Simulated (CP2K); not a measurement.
**PBE/TZV2P-MOLOPT-PBE-GTH (core potential) run of NF3 (nitrogen trifluoride)**

What is the vertical ionisation energy of NF3 (nitrogen trifluoride) at PBE/TZV2P-MOLOPT-PBE-GTH (core potential)? 

The results are computed with CP2K 2026.2.

**The experiment to reproduce.**

From NIST CCCBDB, for the gas: dipole moment 0.23 D.

The runs below are set against these values where they give the same quantity.

### Step 1. The system as given

NF3 has 4 atoms, charge 0, and is taken as a singlet. As SMILES, `FN(F)F`. The shape is that of a PBE0-D4/def2-TZVP optimisation.

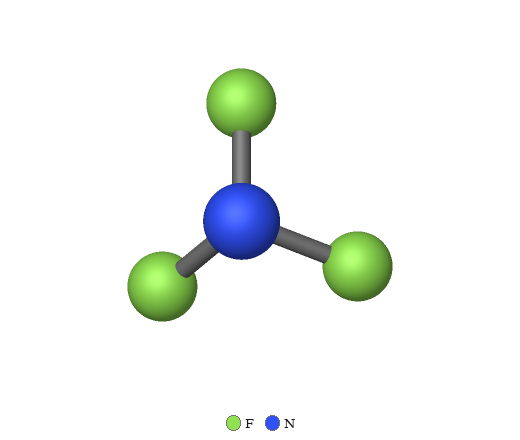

The structure, seen from a chosen angle (fluorine green, nitrogen blue).

### Step 2. The energy at PBE/TZV2P-MOLOPT-PBE-GTH (core potential)

File calc.inp:

```
&GLOBAL
  PROJECT_NAME calc
  RUN_TYPE ENERGY
  PRINT_LEVEL MEDIUM
&END GLOBAL

&FORCE_EVAL
  METHOD QS
  &DFT
    BASIS_SET_FILE_NAME BASIS_MOLOPT_UZH
    POTENTIAL_FILE_NAME POTENTIAL_UZH
    &QS
      METHOD GPW
      EPS_DEFAULT 1.0E-10
    &END QS
    &MGRID
      CUTOFF 400
      REL_CUTOFF 50
      NGRIDS 4
    &END MGRID
    &POISSON
      PERIODIC NONE
      POISSON_SOLVER MULTIPOLE
    &END POISSON
    &SCF
      SCF_GUESS ATOMIC
      EPS_SCF 1.0E-06
      MAX_SCF 50
      &OT
        MINIMIZER DIIS
        PRECONDITIONER FULL_ALL
      &END OT
      &OUTER_SCF
        EPS_SCF 1.0E-06
        MAX_SCF 8
      &END OUTER_SCF
    &END SCF
    &XC
      &XC_FUNCTIONAL PBE
      &END XC_FUNCTIONAL
    &END XC
    &PRINT
      &MOMENTS
        PERIODIC F
        REFERENCE COM
        MAX_MOMENT 1
      &END MOMENTS
      &MO_CUBES
        NLUMO 5
        NHOMO -1
        WRITE_CUBE F
      &END MO_CUBES
      &HIRSHFELD OFF
      &END HIRSHFELD
    &END PRINT
  &END DFT
  &SUBSYS
    &CELL
      ABC 8.3 9.1 8.6
      PERIODIC NONE
    &END CELL
    &COORD
      SCALED T
      F    0.57531867   0.49598132   0.59042849
      N    0.54392229   0.48779560   0.43540756
      F    0.42468133   0.38534066   0.43005988
      F    0.46144398   0.61465934   0.40957151
    &END COORD
    &KIND F
      BASIS_SET TZV2P-MOLOPT-PBE-GTH-q7
      POTENTIAL GTH-PBE-q7
    &END KIND
    &KIND N
      BASIS_SET TZV2P-MOLOPT-PBE-GTH-q5
      POTENTIAL GTH-PBE-q5
    &END KIND
  &END SUBSYS
&END FORCE_EVAL
```

The run is started by

```bash
OMP_NUM_THREADS=1 cp2k.psmp -i calc.inp > calc.out 2>&1
```

The program printed:

```text
CP2K| version string:                                       CP2K version 2026.2
[...]
 GLOBAL| Method name                                                        CP2K
[...]
 GLOBAL| Run type                                                         ENERGY
[...]
 DFT| Spin restricted Kohn-Sham (RKS) calculation                            RKS
 DFT| Multiplicity                                                             1
[...]
 DFT| Charge                                                                   0
[...]
 FUNCTIONAL| PBE:
 QS| Method:                                                                 GPW
[...]
 QS| Density cutoff [a.u.]:                                                200.0
[...]
 QS| Relative density cutoff [a.u.]:                                        25.0
[...]
                             - Atoms:                                          4
[...]
                             - Spherical basis functions:                    116
[...]
 Number of electrons:                                                         26
[...]
     1 OT DIIS     0.15E+00    0.6     0.14463513       -80.1170849058 -8.01E+01
[...]
    46 OT DIIS     0.15E+00    0.6     0.00000082       -82.5026133761 -5.29E-11
  *** SCF run converged in    46 steps ***
[...]
  Overlap energy of the core charge distribution:               0.00000000002080
  Self energy of the core charge distribution:               -217.90734901164225
  Core Hamiltonian energy:                                     61.20482355242755
  Hartree energy:                                              90.54745143566770
  Exchange-correlation energy:                                -16.34753935256926
  Total energy:                                               -82.50261337609547
[...]
                     Mulliken Population Analysis
 #  Atom  Element  Kind  Atomic population                           Net charge
       1     F        1          7.189679                             -0.189679
       2     N        2          4.431032                              0.568968
       3     F        1          7.189864                             -0.189864
       4     F        1          7.189424                             -0.189424
 # Total charge                             26.000000                 -0.000000
[...]
  Dipole moment [Debye]
    X=  0.6310051E-01 Y= -0.1390859E-01 Z= -0.4729585E-01  Total=      0.0800751
[...]
 WARNING : did not converge in ot_eigensolver
 number of iterations          299  exceeded maximum
 current gradient / target gradient   1.3489661597174288E-003  /    1.0000000000000001E-005
[...]
 HOMO - LUMO gap [eV] :    7.478807
 ENERGY| Total FORCE_EVAL ( QS ) energy [hartree]            -82.502613376095468
[...]
```

Wall time 31 s (1 thread of Arm Neoverse V2, shared host); peak memory 0.58 GiB.

### Step 3. The doublet cation, same level

File gas.inp:

```
&GLOBAL
  PROJECT_NAME gas
  RUN_TYPE ENERGY
  PRINT_LEVEL MEDIUM
&END GLOBAL

&FORCE_EVAL
  METHOD QS
  &DFT
    BASIS_SET_FILE_NAME BASIS_MOLOPT_UZH
    POTENTIAL_FILE_NAME POTENTIAL_UZH
    CHARGE 1
    MULTIPLICITY 2
    SPIN_POLARIZED T
    &QS
      METHOD GPW
      EPS_DEFAULT 1.0E-10
    &END QS
    # plane-wave cutoff in Ry
    &MGRID
      CUTOFF 400
      REL_CUTOFF 50
      NGRIDS 4
    &END MGRID
    # cluster boundary conditions
    &POISSON
      PERIODIC NONE
      POISSON_SOLVER MULTIPOLE
    &END POISSON
    &SCF
      SCF_GUESS ATOMIC
      EPS_SCF 1.0E-06
      MAX_SCF 30
      &OT ON
        MINIMIZER CG
        PRECONDITIONER FULL_ALL
      &END OT
      &OUTER_SCF
        EPS_SCF 1.0E-06
        MAX_SCF 8
      &END OUTER_SCF
    &END SCF
    &XC
      &XC_FUNCTIONAL PBE
      &END XC_FUNCTIONAL
    &END XC
    # extra output
    &PRINT
      &MOMENTS
        PERIODIC F
        REFERENCE COM
        MAX_MOMENT 1
      &END MOMENTS
      &MO_CUBES
        NLUMO 3
        NHOMO -1
        WRITE_CUBE F
      &END MO_CUBES
      &HIRSHFELD OFF
      &END HIRSHFELD
    &END PRINT
  &END DFT
  # atoms, cell and kinds
  &SUBSYS
    &CELL
      ABC [angstrom] 8.3 9.1 8.6
      PERIODIC NONE
    &END CELL
    &COORD
      F      4.775145     4.513430     5.077685
      N      4.514555     4.438940     3.744505
      F      3.524855     3.506600     3.698515
      F      3.829985     5.593400     3.522315
    &END COORD
    &KIND F
      BASIS_SET TZV2P-MOLOPT-PBE-GTH-q7
      POTENTIAL GTH-PBE-q7
    &END KIND
    &KIND N
      BASIS_SET TZV2P-MOLOPT-PBE-GTH-q5
      POTENTIAL GTH-PBE-q5
    &END KIND
  &END SUBSYS
&END FORCE_EVAL
```

The run is started by

```bash
OMP_NUM_THREADS=1 cp2k.psmp -i gas.inp > gas.out 2>&1
```

The program printed:

```text
CP2K| version string:                                       CP2K version 2026.2
[...]
 GLOBAL| Method name                                                        CP2K
[...]
 GLOBAL| Run type                                                         ENERGY
[...]
 DFT| Spin unrestricted (spin-polarized) Kohn-Sham calculation               UKS
 DFT| Multiplicity                                                             2
[...]
 DFT| Charge                                                                   1
[...]
 FUNCTIONAL| PBE:
 QS| Method:                                                                 GPW
[...]
 QS| Density cutoff [a.u.]:                                                200.0
[...]
 QS| Relative density cutoff [a.u.]:                                        25.0
[...]
                             - Atoms:                                          4
[...]
                             - Spherical basis functions:                    116
[...]
 Number of electrons:                                                         13
[...]
     1 OT CG       0.15E+00    1.0     0.08486278       -79.2789425229 -7.93E+01
[...]
     9 OT CG       0.42E+00    1.1     0.00000062       -82.0312497570 -1.39E-09
  *** SCF run converged in     9 steps ***
[...]
  Overlap energy of the core charge distribution:               0.00000000002080
  Self energy of the core charge distribution:               -217.90734901164225
  Core Hamiltonian energy:                                     60.34036554424191
  Hartree energy:                                              91.42004319772767
  Exchange-correlation energy:                                -15.88430948733336
  Total energy:                                               -82.03124975698523
[...]
                     Mulliken Population Analysis
 #  Atom  Element  Kind  Atomic population (alpha,beta) Net charge  Spin moment
       1     F        1         3.601805     3.423047    -0.024851     0.178758
       2     N        2         2.194780     1.730657     1.074563     0.464123
       3     F        1         3.601826     3.423183    -0.025009     0.178642
       4     F        1         3.601590     3.423113    -0.024703     0.178476
 # Total charge and spin       13.000000    12.000000     1.000000     1.000000
[...]
  Dipole moment [Debye]
    X=  0.6487719E+00 Y= -0.1367563E+00 Z= -0.4841190E+00  Total=      0.8209619
[...]
 WARNING : did not converge in ot_eigensolver
 number of iterations          299  exceeded maximum
 current gradient / target gradient   5.8859874629520051E-004  /    1.0000000000000001E-005
[...]
 WARNING : did not converge in ot_eigensolver
 number of iterations          299  exceeded maximum
 current gradient / target gradient   3.7270678257360584E-004  /    1.0000000000000001E-005
[...]
 HOMO - LUMO gap [eV] :    1.782701
 ENERGY| Total FORCE_EVAL ( QS ) energy [hartree]            -82.031249756985233
[...]
```

Wall time 72 s (1 thread of Arm Neoverse V2, shared host); peak memory 0.72 GiB.

### Step 4. Results

Level: PBE/TZV2P-MOLOPT-PBE-GTH (core potential).

| quantity | value |
| --- | --- |
| singlet NF3: total energy | -82.50261 Eh |
| singlet NF3: dipole moment | 0.08 D |
| singlet NF3: HOMO energy | -8.33 eV |
| singlet NF3: LUMO energy | -0.85 eV |
| singlet NF3: HOMO–LUMO gap | 7.48 eV |
| doublet cation: total energy | -82.03125 Eh |
| doublet cation: HOMO energy (highest over α and β) | -18.93 eV |
| doublet cation: LUMO energy (lowest over α and β) | -17.29 eV |
| doublet cation: ⟨S²⟩ | 0.754 |
| vertical ionisation energy (to the doublet cation) | 12.826 eV |

Removing an electron at fixed nuclei costs 12.83 eV (1238 kJ/mol). −ε(HOMO) before ionisation, 8.33 eV, is 4.50 eV below this ionisation energy. At PBE/TZV2P-MOLOPT-PBE-GTH: Experiment gives 0.23 D for the dipole moment (NIST CCCBDB), so the computed value is 0.15 D (65 %) too low.
